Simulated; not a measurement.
# C3H6BN: a few dozen steps of dynamics

What does C3H6BN do in its first 25 fs at constant energy, with the temperature set to 500 K?

Method: r2SCAN/def2-SVP; program: unnamed code, Gaussian basis.

### Step 1. Structure used throughout

An earlier PBE0-D4 in a triple-zeta def2 set relaxation fixed the geometry.

SMILES `CB1N=C1C`, 11 atoms, charge 0, spin multiplicity 1.

Atoms are counted from 1 here; the program's logs count them from 0.

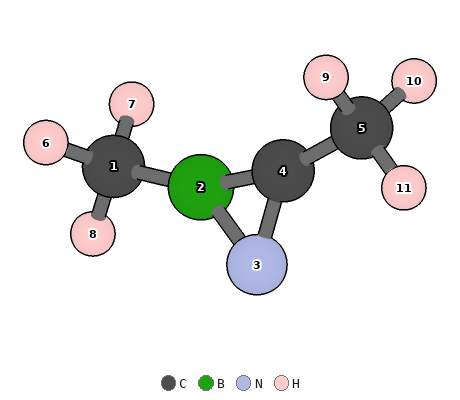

The structure; carbon dark grey, boron green, nitrogen light blue, hydrogen pink; atoms are numbered from 1 in the order of the file.

### Step 2. The run

The input, in.yaml:

```yaml
crystal:
  periodic: [false, false, false]
  atoms:
    - {symbol: C, position_ang: [-1.865478, -0.825775, 0.807133]}
    - {symbol: B, position_ang: [-0.402189, -0.492062, 0.439537]}
    - {symbol: N, position_ang: [0.969381, -0.804047, 0.699581]}
    - {symbol: C, position_ang: [0.751453, 0.143862, -0.170655]}
    - {symbol: C, position_ang: [1.670206, 0.976694, -0.962911]}
    - {symbol: H, position_ang: [-2.245823, -0.052698, 1.484012]}
    - {symbol: H, position_ang: [-2.519904, -0.818610, -0.067487]}
    - {symbol: H, position_ang: [-1.959877, -1.786542, 1.317223]}
    - {symbol: H, position_ang: [1.493004, 2.032273, -0.741860]}
    - {symbol: H, position_ang: [1.461902, 0.843556, -2.027523]}
    - {symbol: H, position_ang: [2.712725, 0.726150, -0.756550]}
basis:
  gaussian: {orbitals: def2-SVP}
hamiltonian: {xc: {name: r2SCAN}}
md: {timestep: 0.5 fs, n_steps: 50, ensemble: nve, temperature: 500, initial_velocities: maxwell_boltzmann, seed: 297}
```

Started as:

```sh
$ dft run in.yaml --threads 2 --pin off --events-out ev --progress --plain --max-ram 4352MiB
```

What it wrote:

```text
Functional definition: r2SCAN
  name "r2SCAN"
  cite "Furness, Kaplan, Ning, Perdew & Sun, J. Phys. Chem. Lett. 11, 8208 (2020) doi:10.1021/acs.jpclett.0c02405"
  cite "Furness, Kaplan, Ning, Perdew & Sun, J. Phys. Chem. Lett. 11, 9248 (2020) doi:10.1021/acs.jpclett.0c03077"
  parent r2scan
  parameter k0 = 0.174
  parameter k1 = 0.065
  parameter a1 = 4.9479
  exchange = r2scan_x(k0 = k0, k1 = k1, a1 = a1)
  correlation = r2scan_c
1148 factors; their error is unknown
mean field evaluation 1: about -5357.4589 eV, gradient 6.3e1 eV
mean field evaluation 2: about -5353.1008 eV, gradient 7.4e1 eV
mean field evaluation 4: about -5367.1932 eV, gradient 4.3e0 eV
mean field evaluation 8: about -5367.1892 eV, gradient 2.7e-1 eV
mean field evaluation 16: about -5367.1893 eV, gradient 1.7e-5 eV
mean field -5367.18931344 eV, -197.2405692573 hartree, gradient 1.7e-5 eV, S^2 0.000000; 0 other end points of the search recorded, 0 dependent functions left out
the calculation of the forces begins
reference -5367.18932341 eV, -197.2405696237 hartree; 18, 18 occupied and 82, 82 virtual orbitals, 1148 factors
md step     0: t =     0.00 fs  T =   500.0 K  F+E_penalty+E_count = -5367.18931344 eV  E_kin = 0.581670 eV  conserved = -5366.60764344 eV  (28 SCF iters)
these checks for a lower state are left out or cut short: starts, cluster_reference, orbital_swaps, neighbouring_geometries, increment
1148 factors; their error is unknown
mean field -5367.18476972 eV, -197.2404022786 hartree, gradient 2.1e-5 eV, S^2 0.000000; 0 other end points of the search recorded, 0 dependent functions left out
the calculation of the forces begins
reference -5367.18477969 eV, -197.2404026450 hartree; 18, 18 occupied and 82, 82 virtual orbitals, 1148 factors
md step     1: t =     0.50 fs  T =   496.1 K  F+E_penalty+E_count = -5367.18476972 eV  E_kin = 0.577189 eV  conserved = -5366.60758056 eV  (31 SCF iters)
these checks for a lower state are left out or cut short: starts, cluster_reference, orbital_swaps, neighbouring_geometries, increment
1148 factors; their error is unknown
mean field -5367.16078694 eV, -197.2395209280 hartree, gradient 2.1e-5 eV, S^2 0.000000; 0 other end points of the search recorded, 0 dependent functions left out
the calculation of the forces begins
reference -5367.16079692 eV, -197.2395212945 hartree; 18, 18 occupied and 82, 82 virtual orbitals, 1148 factors
md step     2: t =     1.00 fs  T =   475.8 K  F+E_penalty+E_count = -5367.16078694 eV  E_kin = 0.553521 eV  conserved = -5366.60726603 eV  (30 SCF iters)
[... from here on, the SCF cycles and remarks between the steps are left out ...]
md step     3: t =     1.50 fs  T =   443.0 K  F+E_penalty+E_count = -5367.12219005 eV  E_kin = 0.515353 eV  conserved = -5366.60683660 eV  (30 SCF iters)
md step     4: t =     2.00 fs  T =   403.4 K  F+E_penalty+E_count = -5367.07569624 eV  E_kin = 0.469281 eV  conserved = -5366.60641500 eV  (30 SCF iters)
md step     5: t =     2.50 fs  T =   362.7 K  F+E_penalty+E_count = -5367.02800557 eV  E_kin = 0.421928 eV  conserved = -5366.60607725 eV  (31 SCF iters)
md step     6: t =     3.00 fs  T =   325.5 K  F+E_penalty+E_count = -5366.98456382 eV  E_kin = 0.378711 eV  conserved = -5366.60585269 eV  (31 SCF iters)
md step     7: t =     3.50 fs  T =   295.1 K  F+E_penalty+E_count = -5366.94903101 eV  E_kin = 0.343288 eV  conserved = -5366.60574348 eV  (31 SCF iters)
md step     8: t =     4.00 fs  T =   272.9 K  F+E_penalty+E_count = -5366.92319987 eV  E_kin = 0.317457 eV  conserved = -5366.60574269 eV  (32 SCF iters)
md step     9: t =     4.50 fs  T =   258.9 K  F+E_penalty+E_count = -5366.90708841 eV  E_kin = 0.301244 eV  conserved = -5366.60584416 eV  (32 SCF iters)
md step    10: t =     5.00 fs  T =   251.9 K  F+E_penalty+E_count = -5366.89906760 eV  E_kin = 0.293030 eV  conserved = -5366.60603742 eV  (32 SCF iters)
md step    11: t =     5.50 fs  T =   249.1 K  F+E_penalty+E_count = -5366.89609080 eV  E_kin = 0.289798 eV  conserved = -5366.60629301 eV  (32 SCF iters)
md step    12: t =     6.00 fs  T =   247.3 K  F+E_penalty+E_count = -5366.89423821 eV  E_kin = 0.287693 eV  conserved = -5366.60654502 eV  (32 SCF iters)
md step    13: t =     6.50 fs  T =   243.4 K  F+E_penalty+E_count = -5366.88980404 eV  E_kin = 0.283115 eV  conserved = -5366.60668894 eV  (32 SCF iters)
md step    14: t =     7.00 fs  T =   235.8 K  F+E_penalty+E_count = -5366.88091635 eV  E_kin = 0.274304 eV  conserved = -5366.60661220 eV  (32 SCF iters)
md step    15: t =     7.50 fs  T =   226.0 K  F+E_penalty+E_count = -5366.86917752 eV  E_kin = 0.262911 eV  conserved = -5366.60626630 eV  (32 SCF iters)
md step    16: t =     8.00 fs  T =   218.7 K  F+E_penalty+E_count = -5366.86023107 eV  E_kin = 0.254480 eV  conserved = -5366.60575094 eV  (32 SCF iters)
md step    17: t =     8.50 fs  T =   220.7 K  F+E_penalty+E_count = -5366.86208219 eV  E_kin = 0.256757 eV  conserved = -5366.60532511 eV  (32 SCF iters)
md step    18: t =     9.00 fs  T =   237.1 K  F+E_penalty+E_count = -5366.88114841 eV  E_kin = 0.275875 eV  conserved = -5366.60527311 eV  (31 SCF iters)
md step    19: t =     9.50 fs  T =   268.5 K  F+E_penalty+E_count = -5366.91807550 eV  E_kin = 0.312383 eV  conserved = -5366.60569289 eV  (32 SCF iters)
md step    20: t =    10.00 fs  T =   309.4 K  F+E_penalty+E_count = -5366.96634639 eV  E_kin = 0.359942 eV  conserved = -5366.60640449 eV  (32 SCF iters)
md step    21: t =    10.50 fs  T =   350.6 K  F+E_penalty+E_count = -5367.01495586 eV  E_kin = 0.407876 eV  conserved = -5366.60707942 eV  (32 SCF iters)
md step    22: t =    11.00 fs  T =   383.2 K  F+E_penalty+E_count = -5367.05330648 eV  E_kin = 0.445844 eV  conserved = -5366.60746256 eV  (32 SCF iters)
md step    23: t =    11.50 fs  T =   402.0 K  F+E_penalty+E_count = -5367.07512818 eV  E_kin = 0.467638 eV  conserved = -5366.60748986 eV  (32 SCF iters)
md step    24: t =    12.00 fs  T =   406.0 K  F+E_penalty+E_count = -5367.07961179 eV  E_kin = 0.472357 eV  conserved = -5366.60725504 eV  (32 SCF iters)
md step    25: t =    12.50 fs  T =   398.2 K  F+E_penalty+E_count = -5367.07012567 eV  E_kin = 0.463216 eV  conserved = -5366.60690932 eV  (32 SCF iters)
md step    26: t =    13.00 fs  T =   382.8 K  F+E_penalty+E_count = -5367.05196058 eV  E_kin = 0.445384 eV  conserved = -5366.60657655 eV  (32 SCF iters)
md step    27: t =    13.50 fs  T =   364.5 K  F+E_penalty+E_count = -5367.03039095 eV  E_kin = 0.424071 eV  conserved = -5366.60632019 eV  (32 SCF iters)
md step    28: t =    14.00 fs  T =   346.8 K  F+E_penalty+E_count = -5367.00959820 eV  E_kin = 0.403443 eV  conserved = -5366.60615546 eV  (32 SCF iters)
md step    29: t =    14.50 fs  T =   332.0 K  F+E_penalty+E_count = -5366.99233204 eV  E_kin = 0.386254 eV  conserved = -5366.60607793 eV  (32 SCF iters)
md step    30: t =    15.00 fs  T =   321.3 K  F+E_penalty+E_count = -5366.97991238 eV  E_kin = 0.373828 eV  conserved = -5366.60608472 eV  (32 SCF iters)
md step    31: t =    15.50 fs  T =   314.7 K  F+E_penalty+E_count = -5366.97225872 eV  E_kin = 0.366080 eV  conserved = -5366.60617849 eV  (32 SCF iters)
md step    32: t =    16.00 fs  T =   310.8 K  F+E_penalty+E_count = -5366.96788354 eV  E_kin = 0.361528 eV  conserved = -5366.60635531 eV  (32 SCF iters)
md step    33: t =    16.50 fs  T =   307.3 K  F+E_penalty+E_count = -5366.96402506 eV  E_kin = 0.357441 eV  conserved = -5366.60658393 eV  (31 SCF iters)
md step    34: t =    17.00 fs  T =   301.2 K  F+E_penalty+E_count = -5366.95721102 eV  E_kin = 0.350421 eV  conserved = -5366.60679033 eV  (32 SCF iters)
md step    35: t =    17.50 fs  T =   290.2 K  F+E_penalty+E_count = -5366.94445757 eV  E_kin = 0.337594 eV  conserved = -5366.60686326 eV  (32 SCF iters)
md step    36: t =    18.00 fs  T =   273.6 K  F+E_penalty+E_count = -5366.92496835 eV  E_kin = 0.318271 eV  conserved = -5366.60669761 eV  (32 SCF iters)
md step    37: t =    18.50 fs  T =   253.9 K  F+E_penalty+E_count = -5366.90164272 eV  E_kin = 0.295369 eV  conserved = -5366.60627359 eV  (32 SCF iters)
md step    38: t =    19.00 fs  T =   236.8 K  F+E_penalty+E_count = -5366.88120718 eV  E_kin = 0.275476 eV  conserved = -5366.60573147 eV  (30 SCF iters)
md step    39: t =    19.50 fs  T =   229.2 K  F+E_penalty+E_count = -5366.87197626 eV  E_kin = 0.266631 eV  conserved = -5366.60534560 eV  (32 SCF iters)
md step    40: t =    20.00 fs  T =   235.8 K  F+E_penalty+E_count = -5366.87972996 eV  E_kin = 0.274366 eV  conserved = -5366.60536363 eV  (32 SCF iters)
md step    41: t =    20.50 fs  T =   256.4 K  F+E_penalty+E_count = -5366.90410435 eV  E_kin = 0.298291 eV  conserved = -5366.60581360 eV  (31 SCF iters)
md step    42: t =    21.00 fs  T =   285.2 K  F+E_penalty+E_count = -5366.93822305 eV  E_kin = 0.331754 eV  conserved = -5366.60646893 eV  (31 SCF iters)
md step    43: t =    21.50 fs  T =   313.8 K  F+E_penalty+E_count = -5366.97203891 eV  E_kin = 0.365024 eV  conserved = -5366.60701483 eV  (31 SCF iters)
md step    44: t =    22.00 fs  T =   335.0 K  F+E_penalty+E_count = -5366.99701649 eV  E_kin = 0.389761 eV  conserved = -5366.60725503 eV  (31 SCF iters)
md step    45: t =    22.50 fs  T =   345.5 K  F+E_penalty+E_count = -5367.00915992 eV  E_kin = 0.401972 eV  conserved = -5366.60718831 eV  (32 SCF iters)
md step    46: t =    23.00 fs  T =   345.8 K  F+E_penalty+E_count = -5367.00918329 eV  E_kin = 0.402241 eV  conserved = -5366.60694205 eV  (32 SCF iters)
md step    47: t =    23.50 fs  T =   338.7 K  F+E_penalty+E_count = -5367.00069717 eV  E_kin = 0.394036 eV  conserved = -5366.60666112 eV  (32 SCF iters)
md step    48: t =    24.00 fs  T =   328.0 K  F+E_penalty+E_count = -5366.98804050 eV  E_kin = 0.381610 eV  conserved = -5366.60643067 eV  (32 SCF iters)
md step    49: t =    24.50 fs  T =   316.9 K  F+E_penalty+E_count = -5366.97491425 eV  E_kin = 0.368645 eV  conserved = -5366.60626928 eV  (32 SCF iters)
these checks for a lower state are left out or cut short: starts, cluster_reference, orbital_swaps, neighbouring_geometries, increment
1148 factors; their error is unknown
mean field -5366.96399438 eV, -197.2322889345 hartree, gradient 2.3e-5 eV, S^2 0.000000; 0 other end points of the search recorded, 0 dependent functions left out
the calculation of the forces begins
reference -5366.96400456 eV, -197.2322893086 hartree; 18, 18 occupied and 82, 82 virtual orbitals, 1148 factors
1148 factors; their error is unknown
mean field evaluation 416: about -5366.9649 eV, gradient 4.5e0 eV
mean field -5366.96399438 eV, -197.2322889345 hartree, gradient 3.4e-5 eV, S^2 0.000000; 1 other end points of the search recorded, 0 dependent functions left out
the calculation of the forces begins
reference -5366.96400456 eV, -197.2322893086 hartree; 18, 18 occupied and 82, 82 virtual orbitals, 1148 factors
md step    50: t =    25.00 fs  T =   307.6 K  F+E_penalty+E_count = -5366.96399438 eV  E_kin = 0.357832 eV  conserved = -5366.60616234 eV  (30 SCF iters)
Total energy: -5366.96400456 eV, -197.2322893086 hartree
Atom 0 at    -1.880294    -0.870889     0.774789 Å, force    -1.122928     1.058113     1.135770 eV/Å
Atom 1 at    -0.397899    -0.411917     0.524378 Å, force    -0.485200    -0.521693    -0.232836 eV/Å
Atom 2 at     0.971734    -0.755079     0.753731 Å, force     0.106156     0.616337    -0.349400 eV/Å
Atom 3 at     0.751096     0.163522    -0.185116 Å, force    -0.350664    -1.028002     0.549964 eV/Å
Atom 4 at     1.682826     0.913657    -1.033353 Å, force     0.392854     0.568934     0.789874 eV/Å
Atom 5 at    -2.278397    -0.769787     1.880723 Å, force     0.849670     0.042758    -1.912937 eV/Å
Atom 6 at    -2.586632    -0.318544     0.084428 Å, force     0.446928    -0.360429     0.745969 eV/Å
Atom 7 at    -2.020923    -1.934387     0.549977 Å, force     0.261580    -0.282981    -0.089298 eV/Å
Atom 8 at     1.573089     1.950138    -0.665381 Å, force    -0.011800     0.181643    -0.418879 eV/Å
Atom 9 at     1.484592     0.887297    -2.111491 Å, force    -0.179877    -0.022005     0.007024 eV/Å
Atom 10 at     2.722028     0.643900    -0.795689 Å, force     0.093280    -0.252676    -0.225250 eV/Å
Dipole moment:    -0.146547     0.293334    -0.277355 e Å
```

Run time: 63 s. Hardware: 2 threads of Intel Xeon 6975P-C, shared host.

### Step 3. Frames and traces

Every 4 steps, with energies from the start:

| time (fs) | T (K) | potential (meV) | conserved (meV) | C1–H6 (Å) |
| --- | --- | --- | --- | --- |
| 0.0 | 500 | 0.0 | 0.00 | 1.096 |
| 2.0 | 403 | 113.6 | 1.23 | 1.161 |
| 4.0 | 273 | 266.1 | 1.90 | 1.175 |
| 6.0 | 247 | 295.1 | 1.10 | 1.122 |
| 8.0 | 219 | 329.1 | 1.89 | 1.053 |
| 10.0 | 309 | 223.0 | 1.24 | 1.055 |
| 12.0 | 406 | 109.7 | 0.39 | 1.125 |
| 14.0 | 347 | 179.7 | 1.49 | 1.174 |
| 16.0 | 311 | 221.4 | 1.29 | 1.153 |
| 18.0 | 274 | 264.3 | 0.95 | 1.083 |
| 20.0 | 236 | 309.6 | 2.28 | 1.047 |
| 22.0 | 335 | 192.3 | 0.39 | 1.096 |
| 24.0 | 328 | 201.3 | 1.21 | 1.164 |

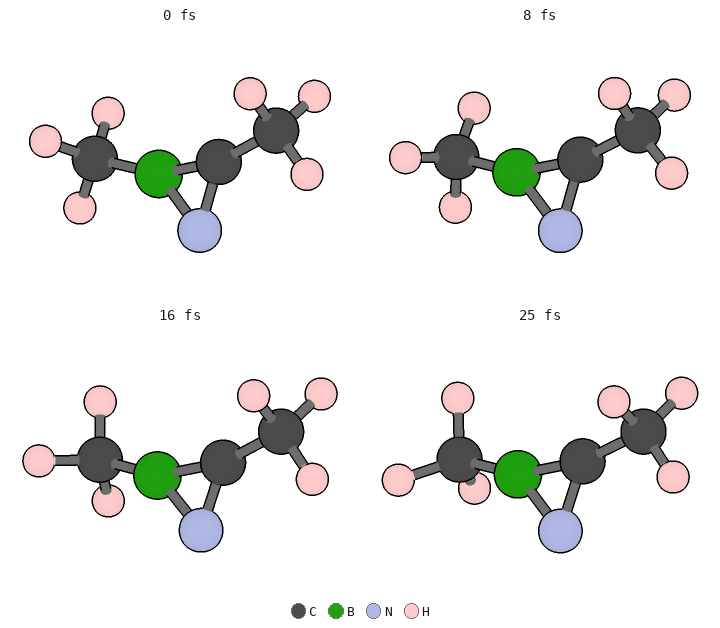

Four frames; sticks are those of the first frame.

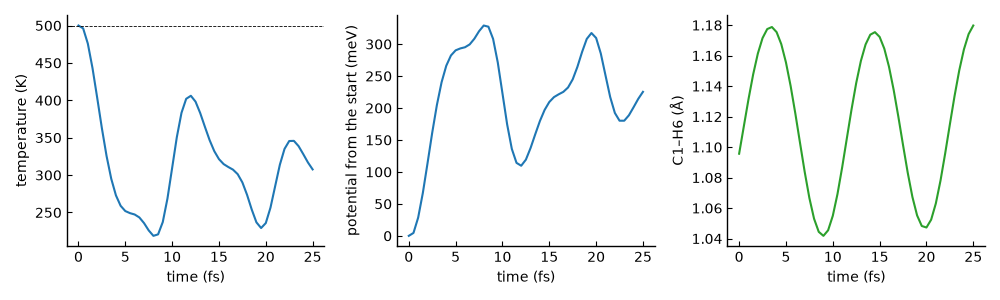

Temperature (the set value dashed), potential energy and the bond that swings most.

Positions (Å) and forces (eV/Å) at 25.0 fs:

```xyz
11

C    -1.880   -0.871    0.775   -1.123    1.058    1.136
B    -0.398   -0.412    0.524   -0.485   -0.522   -0.233
N     0.972   -0.755    0.754    0.106    0.616   -0.349
C     0.751    0.164   -0.185   -0.351   -1.028    0.550
C     1.683    0.914   -1.033    0.393    0.569    0.790
H    -2.278   -0.770    1.881    0.850    0.043   -1.913
H    -2.587   -0.319    0.084    0.447   -0.360    0.746
H    -2.021   -1.934    0.550    0.262   -0.283   -0.089
H     1.573    1.950   -0.665   -0.012    0.182   -0.419
H     1.485    0.887   -2.111   -0.180   -0.022    0.007
H     2.722    0.644   -0.796    0.093   -0.253   -0.225
```

### Step 4. Outcome

| quantity | value |
| --- | --- |
| length | 50 steps of 0.5 fs |
| temperature, first and last frame | 500, 308 K |
| temperature, second half | mean 310 K, from 229 to 398 K |
| swing of the potential | 329 meV |
| largest change of the conserved energy | 2.37 meV |
| range of C1–H6 | 1.042 to 1.180 Å |

**Reading.** The temperature starts at 500 K and ranges from 219 to 500 K; in so small a system it swings widely. The conserved energy moves by 2.37 meV, 0.7 % of the potential's swing, so the step is short enough for this stretch. C1–H6 swings most, by 0.14 Å; no bond breaks. A run of 25 fs gives no averages.
